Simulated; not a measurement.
# Run report: GaP, single-point calculation (part 1 of 2)

The run: single-point calculation of GaP (20 atoms in the cell). Method and program: DFT, revPBE, plane waves, PAW, spin-polarised.

The structure derives from an entry of the Crystallography Open Database. Figures and captions count atoms from 1; the log counts them from 0 in places.

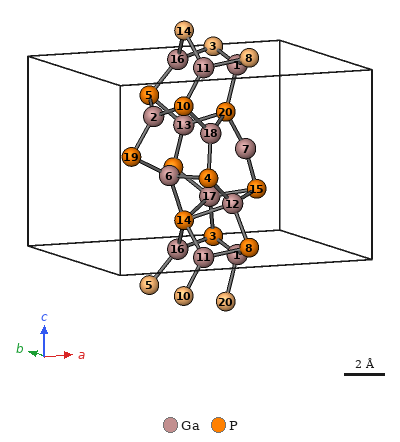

*The structure as given in the input (ball-and-stick view of the cell of the calculation, with the vacuum cut short, seen slightly off an axis; neighbours outside the cell are drawn fainter; atoms are numbered from 1 in the order of the input). An atom can appear more than once, as a periodic image.*

Results in brief:

```tsv
quantity	value
outcome	converged
electrons treated	180
free energy	−45448.6378 eV
Fermi energy	−2.171 eV
gap on the k-point mesh	none (metallic)
net moment of the cell	1.53 μB
integrated absolute moment	1.64 μB
largest force (length of the vector)	0.174 eV/Å
hardware	4 threads of Intel Xeon (Granite Rapids), 32 GiB of memory available, shared host
wall time	47 s (CPU time 2.8 min)
peak memory	4 GiB
```

Notes:

Settings chosen away from the usual ones: hamiltonian.xc set to revpbe (from pbe); scf.initial_density.chi_scale set to 0.3.

Input:
```yaml
crystal:
  lattice:
    - [15.7, 0.0, 0.0]
    - [0.0, 13.2, 0.0]
    - [0.0, 0.0, 9.6847472813]
  atoms:
    - { symbol: Ga, position: [0.6311396864, 0.5, -0.0220385393], spin: 0.3 }
    - { symbol: Ga, position: [0.3369325706, 0.5, 0.733174788], spin: 0.3 }
    - { symbol: P, position: [0.610115293, 0.6692477709, 0.0470390786], spin: 0.3 }
    - { symbol: P, position: [0.4680781142, 0.3347422719, 0.4247393753], spin: 0.3 }
    - { symbol: P, position: [0.3822372351, 0.6620106287, 0.8120533614], spin: 0.3 }
    - { symbol: Ga, position: [0.3923783636, 0.5, 0.4168571999], spin: 0.3 }
    - { symbol: Ga, position: [0.6605853964, 0.5, 0.5336238947], spin: 0.3 }
    - { symbol: P, position: [0.610115293, 0.3307522291, 0.0470390786], spin: 0.3 }
    - { symbol: P, position: [0.4680781142, 0.6652577281, 0.4247393753], spin: 0.3 }
    - { symbol: P, position: [0.3822372351, 0.3379893713, 0.8120533614], spin: 0.3 }
    - { symbol: Ga, position: [0.4673034002, 0.377836113, 1.85569e-05], spin: 0.3 }
    - { symbol: Ga, position: [0.5746803377, 0.3919452875, 0.27135274], spin: 0.3 }
    - { symbol: Ga, position: [0.4905716723, 0.627131525, 0.6522653032], spin: 0.3 }
    - { symbol: P, position: [0.4440372601, 0.5, 0.1763088355], spin: 0.3 }
    - { symbol: P, position: [0.6994937877, 0.5, 0.3183709465], spin: 0.3 }
    - { symbol: Ga, position: [0.4673034002, 0.622163887, 1.85569e-05], spin: 0.3 }
    - { symbol: Ga, position: [0.5746803377, 0.6080547125, 0.27135274], spin: 0.3 }
    - { symbol: Ga, position: [0.4905716723, 0.372868475, 0.6522653032], spin: 0.3 }
    - { symbol: P, position: [0.2586942771, 0.5, 0.5277597749], spin: 0.3 }
    - { symbol: P, position: [0.5907665531, 0.5, 0.7343396027], spin: 0.3 }
basis:
  ecutwfc: 420
kpoints:
  mp_grid: { grid: [1, 1, 4] }
hamiltonian:
  xc: revpbe
scf:
  occupations: { method: gaussian, width: 0.05 }
  lower_state_search: "off"
  initial_density: { chi_scale: 0.3 }
output:
  forces: true
  eigenvalues: true
  stress: true
magnetization:
  spin_polarized: true
```

Run as:
```bash
dft run input.yaml --threads 4 --pin off --max-ram 11264MiB --backend cpu --events-out ev --progress --plain --runs-dir out
```

Log:
```
Engine: dft, x86_64-unknown-linux-gnu
Pseudopotentials: kind: paw
Pseudopotential: Ga, paw, valence charge 13, recommended cutoff 420 eV (normal), Ga.paw
Pseudopotential: P, paw, valence charge 5, recommended cutoff 420 eV (normal), P.paw
Functional definition: revPBE
  parameter kappa = 1.245
  parameter beta = 0.06672455060314922
  exchange = pbe_x(kappa = kappa, mu = beta*pi^2/3)
  correlation = pbe_c(beta = beta)
Crystal: 20 atoms, lattice volume = 2007.067 Å³
Basis set: ecut = 420 eV, 39181 PW (Γ), exchange–correlation on 216×180×144 points (8 copies of the dense FFT grid, shifted against one another)
Bands: 113, of which v1, the nominal top of the filled ones, is band 90 counted from 1 (89 counted from 0)
Symmetry: 2 space group operations
Space group: Pm (ITA 6), of the structure as read, at distance tolerance 1.3e-4 Å
Magnetic group: BNS 6.18 (UNI 25), of the structure as read, at distance tolerance 1.3e-4 Å
k-points: 3 of 4 (time reversal used)
Non-local potential: Ga, projectors of the file, l = 0: 2, l = 1: 2, l = 2: 3, l = 3: 1
Non-local potential: P, projectors of the file, l = 0: 2, l = 1: 2, l = 2: 2
PAW form: soft (Blöchl's): semilocal exchange-correlation on the pseudo side does not see the compensation charge
PAW frozen core: Ga, regenerated for the run's functional, and the local potential with it (the file was generated under x = pbe(κ = 0.804, μ = 0.2195149727645171), c = pbe(β = 0.06672455060314922))
PAW frozen core: P, regenerated for the run's functional, and the local potential with it (the file was generated under x = pbe(κ = 0.804, μ = 0.2195149727645171), c = pbe(β = 0.06672455060314922))
PAW one-centre angular grid: Ga, 590 points (default); XC on 64 Gauss nodes
PAW one-centre angular grid: P, 110 points (default); XC on 64 Gauss nodes
Initial density: superposition of atomic densities (chi_scale 0.3, normalization cell)
Starting moments: Σ|m| = 6 μB on 20 of 20 sites
Initial wavefunctions: pseudopotential atomic-orbital guess
Functional: x = revpbe(κ = 1.245, μ = 0.2195149727645171), c = pbe(β = 0.06672455060314922)
SCF iter   1: F=—  HF=-45452.952984 eV  |F-HF|=—  |Δ(HF+E_count)|=         —  Δρ=1.60e-2 (↑1.36e-2 ↓1.60e-2)  dr2=2.01e1  dr2_m=1.95e0  M=0.000 μB ∫|m|=0.441 μB  β_m=0.30  ethr=3.10e-3  ⟨swp⟩=9.7  Hψ=3497  notcnv=0  defer=4
preconditioner: auto → Resta (q_TF=auto, 1.825 Å⁻¹)  ε∞=1.7  [insulator: Δε(μ)=0.486 eV  Ē_g=12.969 eV  σ=0.050 eV  W_gap=1.00  n_scr=206 (ndim 8)  ℏωp=11.1 eV  f_vac=0.691  D(μ)=0.00/eV (n_scr^D=0)  ε∞_Penn≈1.7  vacuum switching on, ρ_ref=1.2e-2 e/Å³]
spin=Collinear: Resta preconditioning applied to the charge; magnetization (m = ρ↑ − ρ↓) channel mixes plain (no charge-response kernel on spin).
SCF iter   2: F=—  HF=-45450.276049 eV  |F-HF|=—  |Δ(HF+E_count)|=    2.68e0  Δρ=1.13e-2 (↑9.43e-3 ↓1.13e-2)  dr2=1.58e1  dr2_m=9.68e-1  M=0.000 μB ∫|m|=0.340 μB  β_m=0.30  ethr=3.10e-3  ⟨swp⟩=3.2  Hψ=1033  notcnv=0  defer=110
SCF iter   3: F=—  HF=-45449.769730 eV  |F-HF|=—  |Δ(HF+E_count)|=   5.06e-1  Δρ=8.62e-3 (↑6.91e-3 ↓8.62e-3)  dr2=9.30e0  dr2_m=4.81e-1  M=0.000 μB ∫|m|=0.277 μB  β_m=0.30  ethr=3.10e-3  ⟨swp⟩=3.2  Hψ=910  notcnv=0  defer=111
SCF iter   4: F=—  HF=-45448.437470 eV  |F-HF|=—  |Δ(HF+E_count)|=    1.33e0  Δρ=5.22e-3 (↑4.44e-3 ↓5.22e-3)  dr2=3.03e0  dr2_m=2.37e-1  M=0.127 μB ∫|m|=0.263 μB  β_m=0.30  ethr=3.10e-3  ⟨swp⟩=2.8  Hψ=834  notcnv=0  defer=104
SCF iter   5: F=—  HF=-45449.017965 eV  |F-HF|=—  |Δ(HF+E_count)|=   5.80e-1  Δρ=5.14e-3 (↑5.14e-3 ↓5.05e-3)  dr2=8.53e0  dr2_m=1.20e-1  M=0.000 μB ∫|m|=0.170 μB  β_m=0.30  ethr=1.68e-3  ⟨swp⟩=2.7  Hψ=824  notcnv=0  defer=104
SCF iter   6: F=—  HF=-45448.344406 eV  |F-HF|=—  |Δ(HF+E_count)|=   6.74e-1  Δρ=2.54e-3 (↑2.54e-3 ↓1.97e-3)  dr2=3.69e-1  dr2_m=7.56e-2  M=0.463 μB ∫|m|=0.524 μB  β_m=0.30  ethr=1.68e-3  ⟨swp⟩=2.7  Hψ=773  notcnv=0  defer=103
SCF iter   7: F=—  HF=-45448.380811 eV  |F-HF|=—  |Δ(HF+E_count)|=   3.64e-2  Δρ=2.92e-3 (↑2.11e-3 ↓2.92e-3)  dr2=8.71e-2  dr2_m=1.14e-1  M=1.067 μB ∫|m|=1.092 μB  β_m=0.30  ethr=2.05e-4  ⟨swp⟩=2.0  Hψ=683  notcnv=0  defer=103
SCF iter   8: F=—  HF=-45448.481374 eV  |F-HF|=—  |Δ(HF+E_count)|=   1.01e-1  Δρ=2.40e-3 (↑1.57e-3 ↓2.40e-3)  dr2=1.13e-1  dr2_m=7.09e-2  M=1.142 μB ∫|m|=1.168 μB  β_m=0.30  ethr=4.84e-5  ⟨swp⟩=2.7  Hψ=772  notcnv=0  defer=103
SCF iter   9: F=—  HF=-45448.537904 eV  |F-HF|=—  |Δ(HF+E_count)|=   5.65e-2  Δρ=1.82e-3 (↑1.17e-3 ↓1.82e-3)  dr2=6.05e-2  dr2_m=4.04e-2  M=1.187 μB ∫|m|=1.217 μB  β_m=0.30  ethr=4.84e-5  ⟨swp⟩=2.0  Hψ=836  notcnv=0  defer=103
SCF iter  10: F=—  HF=-45448.571921 eV  |F-HF|=—  |Δ(HF+E_count)|=   3.40e-2  Δρ=1.34e-3 (↑9.36e-4 ↓1.34e-3)  dr2=2.83e-2  dr2_m=2.33e-2  M=1.237 μB ∫|m|=1.271 μB  β_m=0.30  ethr=3.36e-5  ⟨swp⟩=2.0  Hψ=803  notcnv=0  defer=103
SCF iter  11: F=—  HF=-45448.594471 eV  |F-HF|=—  |Δ(HF+E_count)|=   2.25e-2  Δρ=1.02e-3 (↑7.28e-4 ↓1.02e-3)  dr2=1.58e-2  dr2_m=1.37e-2  M=1.289 μB ∫|m|=1.327 μB  β_m=0.30  ethr=1.57e-5  ⟨swp⟩=2.0  Hψ=843  notcnv=0  defer=103
Mixer restart at iter 11: flushing history
spin-set hold released at iteration 11 (site moments contracting): the magnetisation degrees of freedom join the quasi-Newton model from the next iteration; the mixer history was flushed
SCF iter  12: F=—  HF=-45448.607609 eV  |F-HF|=—  |Δ(HF+E_count)|=   1.31e-2  Δρ=7.35e-4 (↑6.24e-4 ↓7.35e-4)  dr2=2.37e-3  dr2_m=8.22e-3  M=1.339 μB ∫|m|=1.381 μB  β_m=0.45  ethr=8.80e-6  ⟨swp⟩=2.2  Hψ=797  notcnv=0  defer=103
SCF iter  13: F=—  HF=-45448.624651 eV  |F-HF|=—  |Δ(HF+E_count)|=   1.70e-2  Δρ=4.50e-4 (↑3.90e-4 ↓4.50e-4)  dr2=3.14e-3  dr2_m=3.16e-3  M=1.418 μB ∫|m|=1.470 μB  β_m=0.58  ethr=1.32e-6  ⟨swp⟩=3.0  Hψ=1120  notcnv=0  defer=103
SCF iter  14: F=—  HF=-45448.636177 eV  |F-HF|=—  |Δ(HF+E_count)|=   1.15e-2  Δρ=1.51e-4 (↑1.32e-4 ↓1.51e-4)  dr2=2.48e-3  dr2_m=2.91e-4  M=1.489 μB ∫|m|=1.567 μB  β_m=0.50  ethr=1.32e-6  ⟨swp⟩=3.0  Hψ=1317  notcnv=0  defer=103
SCF iter  15: F=—  HF=-45448.636807 eV  |F-HF|=—  |Δ(HF+E_count)|=   6.30e-4  Δρ=8.17e-5 (↑8.15e-5 ↓8.17e-5)  dr2=8.90e-5  dr2_m=1.17e-4  M=1.501 μB ∫|m|=1.589 μB  β_m=0.63  ethr=1.32e-6  ⟨swp⟩=2.0  Hψ=865  notcnv=0  defer=103
SCF iter  16: F=—  HF=-45448.637544 eV  |F-HF|=—  |Δ(HF+E_count)|=   7.37e-4  Δρ=4.58e-5 (↑4.37e-5 ↓4.58e-5)  dr2=8.01e-5  dr2_m=3.28e-5  M=1.512 μB ∫|m|=1.610 μB  β_m=0.61  ethr=4.95e-8  ⟨swp⟩=3.0  Hψ=1215  notcnv=0  defer=103
SCF iter  17: F=—  HF=-45448.637707 eV  |F-HF|=—  |Δ(HF+E_count)|=   1.64e-4  Δρ=2.43e-5 (↑2.43e-5 ↓2.32e-5)  dr2=9.85e-6  dr2_m=9.78e-6  M=1.520 μB ∫|m|=1.623 μB  β_m=0.67  ethr=4.45e-8  ⟨swp⟩=2.5  Hψ=1086  notcnv=0  defer=103
SCF iter  18: F=—  HF=-45448.637771 eV  |F-HF|=—  |Δ(HF+E_count)|=   6.42e-5  Δρ=1.22e-5 (↑1.22e-5 ↓1.06e-5)  dr2=8.76e-6  dr2_m=1.96e-6  M=1.527 μB ∫|m|=1.634 μB  β_m=0.68  ethr=5.47e-9  ⟨swp⟩=3.2  Hψ=1300  notcnv=0  defer=103
SCF iter  19: F=—  HF=-45448.637783 eV  |F-HF|=—  |Δ(HF+E_count)|=   1.14e-5  Δρ=5.76e-6 (↑5.76e-6 ↓4.45e-6)  dr2=2.16e-6  dr2_m=3.49e-7  M=1.531 μB ∫|m|=1.640 μB  β_m=0.71  ethr=4.86e-9  ⟨swp⟩=2.5  Hψ=1090  notcnv=0  defer=103
SCF iter  20: F=—  HF=-45448.637784 eV  |F-HF|=—  |Δ(HF+E_count)|=   1.34e-6  Δρ=2.52e-6 (↑2.52e-6 ↓1.92e-6)  dr2=7.65e-7  dr2_m=4.50e-8  M=1.532 μB ∫|m|=1.641 μB  β_m=0.60  ethr=1.20e-9  ⟨swp⟩=2.5  Hψ=1102  notcnv=0  defer=103
iter 21 did not close the SCF: its close was put off for a magnetic moment that had not settled (scf_convergence_deferred on its scf_iter line)
SCF iter  21: F=-45448.637784 eV  HF=-45448.637784 eV  |F-HF|=2.41e-8  |Δ(HF+E_count)|=   2.62e-8  Δρ=9.14e-7 (↑9.14e-7 ↓8.78e-7)  dr2=2.21e-8  dr2_m=1.22e-8  M=1.533 μB ∫|m|=1.642 μB  β_m=0.63  ethr=5.56e-11  ⟨swp⟩=18.0  Hψ=4547  notcnv=0
iter 22 did not close the SCF: its close was put off for a magnetic moment that had not settled (scf_convergence_deferred on its scf_iter line)
SCF iter  22: F=-45448.637784 eV  HF=-45448.637784 eV  |F-HF|=5.33e-9  |Δ(HF+E_count)|=   4.43e-8  Δρ=4.82e-7 (↑4.71e-7 ↓4.82e-7)  dr2=7.34e-9  dr2_m=3.62e-9  M=1.533 μB ∫|m|=1.641 μB  β_m=0.65  ethr=1.23e-11  ⟨swp⟩=2.5  Hψ=2378  notcnv=0
iter 23 did not close the SCF: its close was put off for a magnetic moment that had not settled (scf_convergence_deferred on its scf_iter line)
SCF iter  23: F=-45448.637784 eV  HF=-45448.637784 eV  |F-HF|=3.70e-9  |Δ(HF+E_count)|=   1.23e-8  Δρ=3.37e-7 (↑3.37e-7 ↓2.69e-7)  dr2=9.25e-9  dr2_m=1.45e-9  M=1.533 μB ∫|m|=1.641 μB  β_m=0.61  ethr=4.08e-12  ⟨swp⟩=2.5  Hψ=1964  notcnv=0
SCF iter  24: F=-45448.637784 eV  HF=-45448.637784 eV  |F-HF|=2.12e-9  |Δ(HF+E_count)|=   4.87e-9  Δρ=1.91e-7 (↑1.91e-7 ↓1.81e-7)  dr2=3.74e-9  dr2_m=5.18e-10  M=1.533 μB ∫|m|=1.641 μB  ethr=4.08e-12  ⟨swp⟩=1.0  Hψ=1716  notcnv=0
SCF 1 converged in 24 iterations: F = -45448.637784 eV  dr2 = 3.74e-9
  greatest PAW one-centre occupation: 0.995 electrons in one spin orbital (limit 2), on the Ga atom at site 6 (counted from 0), in its partial waves of l = 2
```

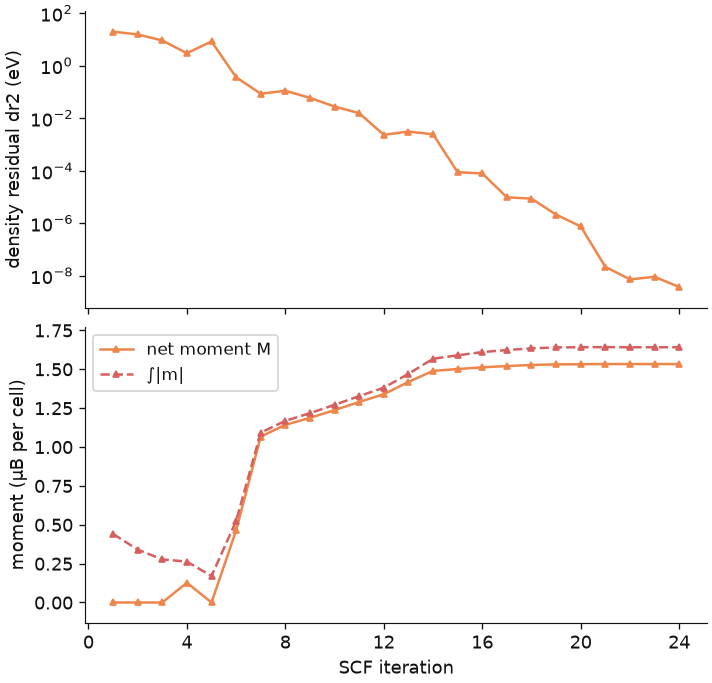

*Convergence of the self-consistent field: density residual dr2 and magnetic moment against the SCF iteration.*

The residual comes down, with one marked jump up, by a factor of about 3, at step 5. The net moment goes from 0.0 to 1.5 μB per cell.

```
SCF converged after 24 iterations
Magnetization: 1.5328 μB (90.7664 up, 89.2336 down)
Absolute magnetization: 1.6407 μB (∫|ρ↑−ρ↓|, with the PAW one-centre terms)
Spin contamination: 0.0082 ħ² per cell (⟨S²⟩ above its minimum at these occupations)
Per-site moments (μB) at R_I (Å): [(0.031478576954884964, 0.9715742140262703), (0.005055053692395316, 0.9644479890194587), (0.005057397097313035, 0.9715742140262703), (0.01074858969639275, 0.9436734313372133), (0.004243453658035647, 0.9562667430857738), (0.005146767474324495, 0.972550631646947), (0.0019681435088971713, 0.8960847139020861), (0.0050573970973130005, 0.9715742140262706), (0.010748589696392833, 0.9436734313372133), (0.004243453658035612, 0.9562667430857738), (0.02298240970502041, 0.9562667430857738), (0.001723830460947564, 0.9742345847925545), (0.009378648201638605, 0.9436734313372133), (-0.003137536775350372, 0.9803931438749149), (0.00635714165234164, 0.8960847139020861), (0.022982409705020294, 0.9562667430857738), (0.001723830460947588, 0.9742345847925543), (0.009378648201638662, 0.9436734313372133), (0.4058385333911128, 0.9644479890194587), (0.0006215508658105511, 0.9205527493046466)]
Free energy (F): -45448.637784 eV
```
